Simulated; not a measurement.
# O_i (void) in MgF2 (P4_2/mnm), charge 0, part 2 of 2

Aim: the structure, spin and electronic states of O_i (void) in MgF2 (P4_2/mnm) with charge 0. The model is a cell of 72 host atoms with 1 O put in.

Plane-wave PAW DFT, PBEsol; relaxation and single points of a defect supercell.

So far: Set-up; Relaxing the atoms, PBEsol.

**2. Relaxing the atoms, PBEsol (continued)**

Level of this step: plane-wave PAW DFT, PBEsol; relaxation of all atoms of a defect supercell; PAW set soft_1.

Step by step:

| step | energy less that of the first step (eV) | largest force component (eV/Å) |
| --- | --- | --- |
| 1 | 0.0000 | 4.2814 |
| 2 | -2.4282 | 1.5211 |
| 3 | -3.3153 | 0.5152 |
| 4 | -3.4529 | 0.3720 |
| 5 | -3.4835 | 0.1960 |
| 6 | -3.4976 | 0.1265 |
| 7 | -3.5025 | 0.1046 |
| 8 | -3.5078 | 0.1536 |
| 9 | -3.5199 | 0.1478 |
| 10 | -3.5338 | 0.1635 |
| 11 | -3.5396 | 0.0734 |
| 12 | -3.5411 | 0.0702 |
| 13 | -3.5436 | 0.0170 |
| 14 | -3.5436 | 0.0170 |
| 15 | -3.5440 | 0.0213 |
| 16 | -3.5443 | 0.0092 |
| 17 | -3.5443 | 0.0092 |
| 18 | -3.5446 | 0.0072 |
| 19 | -3.5453 | 0.0128 |

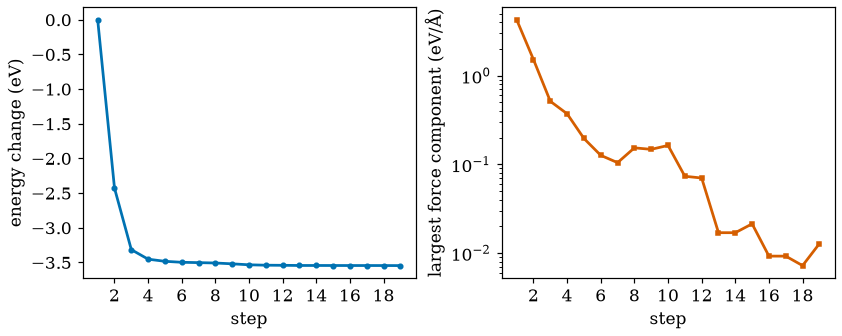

Energy and largest force along the relaxation.

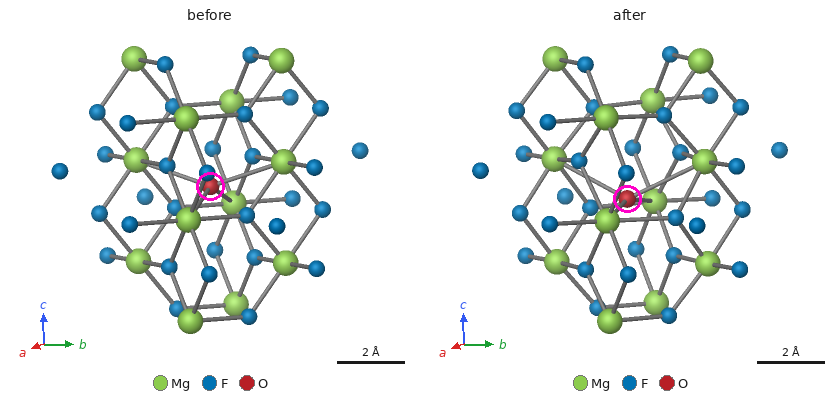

Before and after: the atoms that start within 5 Å of the centre. O73, which moves most, is ringed if it is among them. Bonds to atoms that aren't drawn are left out.

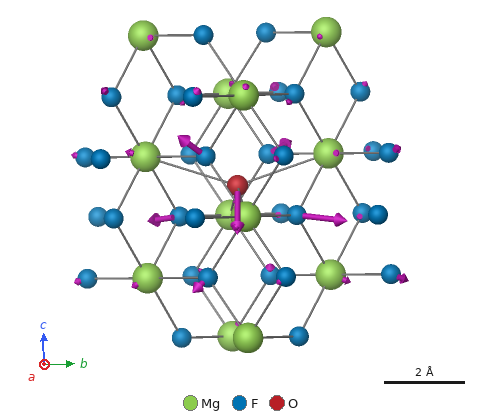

Displacements in the relaxation from the typed sites near the centre, exaggerated, the mean shift taken out; the longest in the cell stands for 0.45 Å. Bonds to atoms that aren't drawn are left out.

The atoms that moved most (Å, from the sites as typed, ahead of the random displacement, the mean shift of all atoms taken out):

| atom | dx | dy | dz | length |
| --- | --- | --- | --- | --- |
| O73 | 0.257 | -0.030 | -0.365 | 0.447 |
| F6 | 0.254 | 0.362 | -0.049 | 0.445 |
| F11 | 0.144 | -0.210 | 0.153 | 0.297 |
| F45 | -0.208 | 0.185 | 0.087 | 0.292 |
| F40 | -0.185 | -0.211 | -0.030 | 0.283 |
| F5 | 0.064 | -0.099 | -0.088 | 0.147 |
| F23 | -0.035 | 0.098 | -0.039 | 0.111 |
| F48 | -0.077 | -0.026 | 0.042 | 0.091 |

The largest force component ends at 0.0128 eV/Å, within the tolerance of 0.02 eV/Å. The energy fell by 3.55 eV, counted from the randomly displaced start.

Neighbours of O73 at the end:

| atom | distance (Å) |
| --- | --- |
| F6 | 2.066 |
| Mg1 | 2.109 |
| F11 | 2.125 |
| F40 | 2.132 |
| F45 | 2.503 |
| F5 | 2.554 |
| Mg37 | 2.607 |
| Mg8 | 2.642 |
| F39 | 2.644 |
| Mg26 | 2.649 |

**3. Single point**

Defect states can disperse in a cell of this size, so the energy is taken again at a 2×2×2 shifted mesh, on the relaxed structure. This run also reports how far each state near the gap is spread, and the spin density at the nuclei.

The sampling is now a 2×2×2 shifted mesh.

Input file q0_M2.point/input.yaml:

```yaml
crystal:
  checkpoint: "../q0_M2.relax.run"
  host: checkpoint
basis:
  ecutwfc: 420
  xc_grid: 2
hamiltonian:
  xc: pbesol
  pseudopotentials: { kind: paw, paw: { folder: soft_1 }, xc_functional: pbe }
kpoints:
  mp_grid: { grid: [2, 2, 2], shift: [0.5, 0.5, 0.5] }
magnetization:
  spin_polarized: true
  initial_magnetization: 2
  spin_locking: { lock_magnetization: hard }
scf:
  occupations: { method: fermi_dirac, width: 0.01 }
  max_iter: 60
output:
  forces: true
  eigenvalues: true
  charged_corrections:
    epsilon: [2.03, 2.03, 2.06]
    static_epsilon: [5.73, 5.73, 4.84]
    defect_position: [0.0, 0.25, 0.25]
  eigenstates: { localisation: true }
  populations: true
  efg: {}
  band_densities: [{ bands: [v1, v1] }, { bands: [c1, c1] }]
  write_density: true
  write_potential: true
  volumetric_format: npy
checkpoint:
  read: "../q0_M2.relax.run"
  write: "../q0_M2.point.run"
  compress: false
  write_wavefunctions: false
  write_every: 100000
```

On the command line:

```console
$ dft run input.yaml --threads 4 --pin off --max-ram 7536MiB --backend cpu --events-out ev --progress --plain --runs-dir out
```

Numbers of over 12 decimals in the logs are rounded to 6 here.

The program printed:

```text
[...]
crystal.checkpoint: the structure is that of <dir>, a `relax` run, at its step 19: its result, under pbesol at a charge of 0 e; 73 atoms read, 0 with a starting moment; crystal.structure_sha256 for this input is
[...]
Crystal: 73 atoms, lattice volume = 791.292 Å³
Basis set: ecut = 420 eV, 15483 PW (Γ), exchange–correlation on 128×128×128 points (8 copies of the dense FFT grid, shifted against one another)
Bands: 365, of which v1, the nominal top of the filled ones, is band 291 counted from 1 (290 counted from 0)
Symmetry: 1 space group operations
[...]
k-points: 4 of 8 (time reversal used)
[...]
Stability of the state it starts from, as read at its close in the collinear treatment: not read negative (Ritz values of 1 − χ₀K, real part plus size of imaginary part, from 0.72 to 0.83, by its mixing steps under no symmetry); [...]
Starting moments: Σ|m| = 2 μB on 73 of 73 sites; this step starts from the density that it was given
[...]
iter 1 solved again at ethr=3.02e-8 eV; its pass at ethr=3.10e-3 eV (dr2=1.76e-4 eV) is discarded
[...]
SCF iter   3: F=-84984.792781 eV  HF=-84984.792781 eV  |F-HF|=7.42e-9  |Δ(HF+E_count)|=   9.05e-7  Δρ=2.46e-6 (↑1.47e-6 ↓2.46e-6)  dr2=4.72e-8  dr2_m=8.58e-9  M=2.000 μB ∫|m|=2.096 μB  ethr=1.72e-11  ⟨swp⟩=8.0  Hψ=18095  notcnv=0
SCF 1 converged in 3 iterations: F = -84984.792781 eV  dr2 = 4.72e-8
[...]
SCF converged after 3 iterations
Magnetization: 2.0000 μB (292.0000 up, 290.0000 down)
Absolute magnetization: 2.0963 μB (∫|ρ↑−ρ↓|, with the PAW one-centre terms)
[...]
Per-site moments (μB) at R_I (Å): [(-0.00145316, 0.814053), (-0.000268755, 0.820022), (0.000161171, 0.820673), [... 70 left out ...]
Free energy (F): -84984.792781 eV
[...]
Internal energy: -84984.792781 eV  (E = F + TS)
E sigma→0 (E₀):  -84984.792781 eV
Fermi energy:    4.344889 (↑ 6.508955, ↓ 4.344889) eV
[...]
--- Forces (eV/Å), atoms counted from 1 ---
  atom   1  Mg     0.00006287    -0.00999559     0.01027751
  atom   2  Mg    -0.00333180     0.00097503     0.00416501
  [... 3 atoms left out ...]
  atom   6  F     -0.00707305    -0.00902140     0.00798457
  [... 1 atom left out ...]
  atom   8  Mg     0.00273180     0.00010473     0.00114215
  [... 2 atoms left out ...]
  atom  11  F      0.00346510     0.00012482    -0.00646046
  [... 14 atoms left out ...]
  atom  26  Mg     0.00688551     0.00870176     0.00451451
  [... 10 atoms left out ...]
  atom  37  Mg     0.00154978     0.00181165    -0.00153157
  [... 1 atom left out ...]
  atom  39  F     -0.00210713     0.00080681    -0.00572076
  atom  40  F     -0.00039427    -0.00076917     0.00182716
  [... 4 atoms left out ...]
  atom  45  F      0.00449486    -0.00166557    -0.00452993
  [... 27 atoms left out ...]
  atom  73  O     -0.01301019     0.00090583    -0.01237595
  max |Σ_I F_I| component: 2.27e-5 eV/Å
--- PAW observables at the nuclei: V_zz in 10²¹ V/m², potentials from the cell's mean, atoms counted from 1 ---
  atom   1  Mg V_zz =    +0.621551   η = 0.7342   by run symmetry: allowed
            electrostatic potential = -1100.022176 V   contact ρ = 7790.454366 e/Å³   contact ρ_s (e/Å³): all electrons -0.088297, valence -0.086989
  [... 8 lines on atoms farther from the defect left out ...]
  atom   6  F  V_zz =    +2.636373   η = 0.2479   by run symmetry: allowed
[...]
atom   8  Mg V_zz =    +0.929148   η = 0.4720   by run symmetry: allowed
[...]
atom  11  F  V_zz =    -3.851635   η = 0.4510   by run symmetry: allowed
[...]
atom  26  Mg V_zz =    +0.992877   η = 0.3955   by run symmetry: allowed
[...]
atom  37  Mg V_zz =    +0.683586   η = 0.8946   by run symmetry: allowed
[...]
atom  39  F  V_zz =    -4.846375   η = 0.2891   by run symmetry: allowed
[...]
atom  40  F  V_zz =    -1.260962   η = 0.5269   by run symmetry: allowed
[...]
atom  45  F  V_zz =    -5.807032   η = 0.3697   by run symmetry: allowed
[...]
atom  73  O  V_zz =   -23.955515   η = 0.1406   by run symmetry: allowed
[...]
--- Band table (eV; the first three rows and the last of 8) ---
[...]
[... further k-points left out ...]
--- Löwdin populations: 73 sites ---
  site symbol       q [e]    m [muB]
     0     Mg      8.3533    -0.0050
     1     Mg      8.3454    -0.0008
  [... 3 atoms left out ...]
     5      F      7.6565     0.1606
  [... 1 atom left out ...]
     7     Mg      8.3470    -0.0018
  [... 2 atoms left out ...]
    10      F      7.6730     0.1422
  [... 14 atoms left out ...]
    25     Mg      8.3493    -0.0022
  [... 10 atoms left out ...]
    36     Mg      8.3498    -0.0021
  [... 1 atom left out ...]
    38      F      7.7624     0.0189
    39      F      7.6798     0.1279
  [... 4 atoms left out ...]
    44      F      7.7712     0.0022
  [... 27 atoms left out ...]
    72      O      6.3294     1.5512
  spilling = 0.004261 (of n_electrons = 582.000000)
--- Band densities, each state counted as filled ---
  window                                       electrons  max residual (eV)  cut levels
  bands: [v1, v1]                    1.000000 + 1.000000             1.9e-5           0
  bands: [c1, c1]                    1.000000 + 1.000000             2.2e-5           0
```

The job ended after 3.1 min (4 threads of Arm Neoverse V1, shared host; peak memory 5.3 GiB).

Under PBEsol at a 2×2×2 shifted mesh the largest force component on this structure is 0.01 eV/Å.

From eigenstates.tsv, first k-point; energies on the run's zero. The participation number counts the atoms that a state is spread over, of 73; bands count from 0.

| spin | band | energy (eV) | occupation | participation | largest share on | share |
| --- | --- | --- | --- | --- | --- | --- |
| down | 284 | 1.976 | 1.00 | 32.8 | F69 | 0.07 |
| down | 285 | 2.007 | 1.00 | 34.4 | F57 | 0.05 |
| down | 286 | 2.027 | 1.00 | 29.9 | F21 | 0.07 |
| down | 287 | 2.048 | 1.00 | 27.3 | F29 | 0.11 |
| down | 288 | 2.220 | 1.00 | 45.3 | F16 | 0.03 |
| down | 289 | 3.771 | 1.00 | 2.0 | O73 | 0.70 |
| down | 290 | 4.919 | 0.00 | 1.8 | O73 | 0.73 |
| down | 291 | 5.402 | 0.00 | 2.1 | O73 | 0.67 |
| down | 292 | 9.895 | 0.00 | 71.3 | F71 | 0.02 |
| down | 293 | 11.107 | 0.00 | 57.0 | F18 | 0.03 |
| down | 294 | 11.141 | 0.00 | 59.6 | F54 | 0.03 |
| up | 286 | 2.010 | 1.00 | 29.3 | F21 | 0.08 |
| up | 287 | 2.033 | 1.00 | 29.6 | F29 | 0.07 |
| up | 288 | 2.208 | 1.00 | 44.1 | F16 | 0.03 |
| up | 289 | 2.519 | 1.00 | 3.7 | O73 | 0.43 |
| up | 290 | 2.921 | 1.00 | 2.9 | O73 | 0.55 |
| up | 291 | 3.138 | 1.00 | 3.1 | O73 | 0.46 |
| up | 292 | 9.878 | 0.00 | 71.5 | F54 | 0.02 |
| up | 293 | 11.088 | 0.00 | 58.4 | F18 | 0.03 |
| up | 294 | 11.128 | 0.00 | 60.8 | F54 | 0.03 |
| up | 295 | 11.205 | 0.00 | 67.4 | F28 | 0.02 |
| up | 296 | 12.097 | 0.00 | 63.4 | F18 | 0.03 |

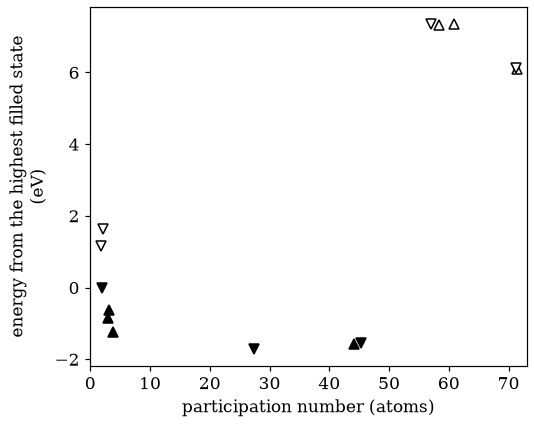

States next to the filling edge at the first k-point: energy against spread. Filled marks are occupied, open marks empty; triangles up and down are the spins.

Under PBEsol at the first k-point of a 2×2×2 shifted mesh, the highest filled state is spin down, spread over 2 of 73 atoms, and the lowest empty one, 1.15 eV above it, is spin down, spread over 2 of 73 atoms.

Löwdin populations of the atoms near the centre, and their excess over far atoms of the same element, which can also hold differences between inequivalent host sites (the log counts sites from 0):

| atom | distance from the centre (Å) | electrons | excess |
| --- | --- | --- | --- |
| O73 | 0.45 | 6.329 | - |
| F40 | 2.11 | 7.680 | -0.096 |
| F11 | 2.12 | 7.673 | -0.103 |
| F45 | 2.13 | 7.771 | -0.005 |
| F6 | 2.27 | 7.656 | -0.120 |
| Mg37 | 2.44 | 8.350 | 0.006 |
| Mg1 | 2.46 | 8.353 | 0.009 |
| Mg26 | 2.47 | 8.349 | 0.005 |

The largest moments in the atoms' spheres: O73 1.37, F6 0.16, F11 0.14, F40 0.13, F39 0.02, F5 0.01 μB.

Contact couplings A = (2/3) μ0 ge μB gN μN ρs / (2S h), for each element's most abundant magnetic isotope:

| atom | isotope | distance from the centre (Å) | contact spin density (e/Å³) | A (MHz) |
| --- | --- | --- | --- | --- |
| F6 | 19F | 2.27 | 0.481 | 150.0 |
| F11 | 19F | 2.12 | 0.416 | 129.6 |
| F40 | 19F | 2.11 | 0.387 | 120.7 |
| F39 | 19F | 2.77 | 0.0666 | 20.8 |
| F45 | 19F | 2.13 | -0.0471 | -14.7 |
| O73 | 17O | 0.45 | 0.268 | -12.0 |
| F5 | 19F | 2.98 | -0.0274 | -8.5 |
| F23 | 19F | 4.69 | 0.0181 | 5.7 |
| F10 | 19F | 4.65 | 0.0117 | 3.6 |
| F57 | 19F | 4.65 | 0.00795 | 2.5 |

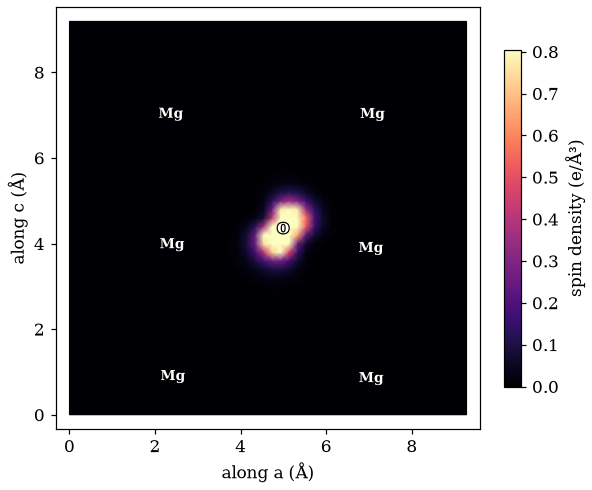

Spin density in the ac plane at fractional y = 0.250, through the centre, with atoms of Mg and O within 0.45 Å of it.

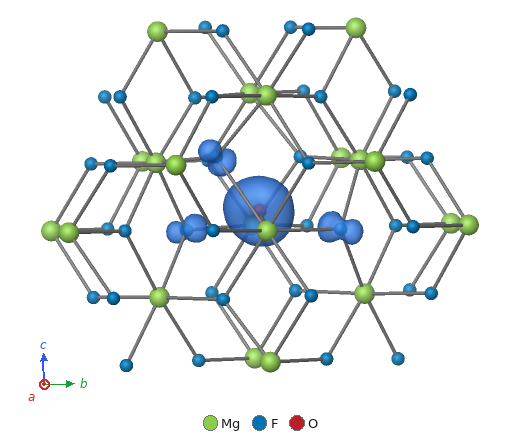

Surface of spin density = 0.17 e/Å³, which holds about 70 % of the integral of its size. Atoms within 5.5 Å of the centre are drawn.

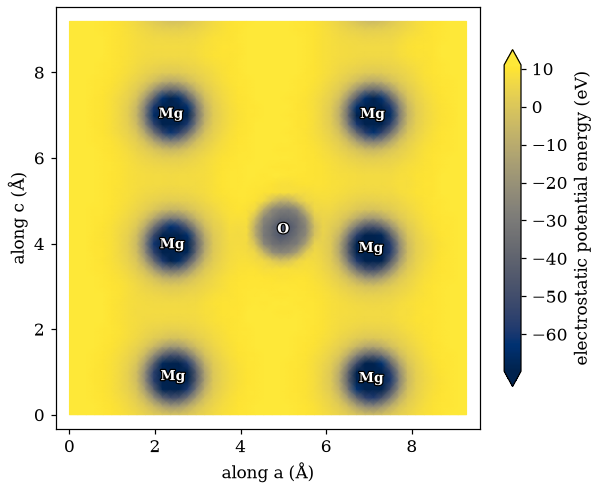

Electrostatic potential energy in the ac plane at fractional y = 0.250, through the centre, with atoms of Mg and O within 0.45 Å of it. With pseudopotentials it is smooth inside the atoms' cores, unlike the true potential.

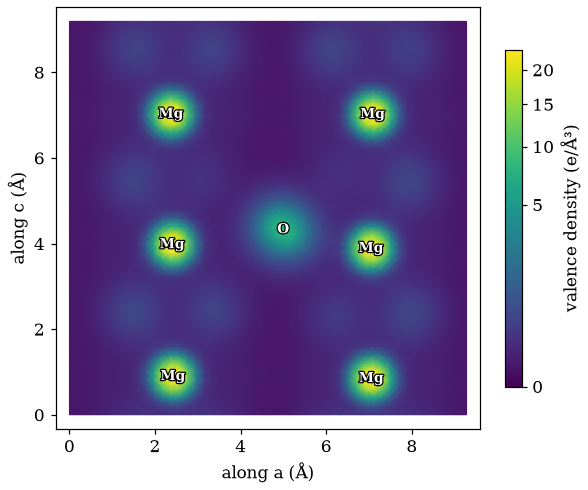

Valence density in the ac plane at fractional y = 0.250, through the centre, with atoms of Mg and O within 0.45 Å of it. It is the smooth field of the valence electrons, not physical close to the nuclei. The colour scale is stretched toward low values.

From the caveats of place-levels on the PBEsol run of this state at a 2×2×2 shifted mesh, each cut to its opening words:

- charge 0 (2 μB): its displacements don't fall off away from the defect: farther atoms stand 0.024 Å off the host's places
- charge 0 (2 μB): flagged: stability check not made

**4. Results**

| Item | Value |
| --- | --- |
| charge | 0 |
| total moment | 2.00 μB, locked in the input |
| energy over the lowest state of this charge, uncorrected | 0.95 eV |
| energy gained in the first finished relaxation of this state as set up | 3.55 eV, from the start as set up |
| largest displacement from the places given at the start | 0.45 Å |
| neighbours of O73 | F 2.07, Mg 2.11, F 2.12, F 2.13, F 2.50, F 2.55, Mg 2.61 Å |
| highest filled state at the first k-point | spin down, spread over 2 of 73 atoms |
| lowest empty state at the first k-point | 1.15 eV above it, spin down, spread over 2 of 73 atoms |
| largest moment in an atom's sphere | 1.37 μB on O73 |
| largest contact hyperfine coupling | 150 MHz (19F, F6) |

At charge 0 the cell relaxes by 3.55 eV from its start (a figure that depends in part on that start) in its first finished relaxation; after the last one (PBEsol) atoms stand up to 0.45 Å from the places given at the start; at the first k-point the highest filled state is spread over 2 of 73 atoms and the lowest empty one lies 1.15 eV above it. place-levels (PBEsol) holds charge 0 at 0 μB (lowest) and 2 μB (0.95 eV over the lowest), and puts (0/−1) at 3.35 eV above the valence top, with a gap of 6.89 eV. Another run of this charge, with another spin or start, lies 0.95 eV lower under PBEsol at a 2×2×2 shifted mesh, so this is not the ground state. The energy fell by 3.545 eV from the randomly displaced start; against the sites as typed, O73 ends farthest off, by 0.45 Å, once the mean shift is taken out. Limits: PBEsol makes the gap too small and tends to spread out bound carriers.

[Logs are printed without paths, hosts, clocks, repeated set-up lines and the standing remarks that a program may print on its own settings, such as how far it seeks lower states.]

[Hosts, paths, dates, database ids (printed as entryN), source tags and the programs' standing remarks are cut or masked in the printed files.]

[A defect's name tells the site on which it was built; relaxed atoms can leave that site.]

[For some hosts the program warned that the k-mesh of the response run may be too coarse for force constants and the static dielectric constant; such warnings are not shown here.]
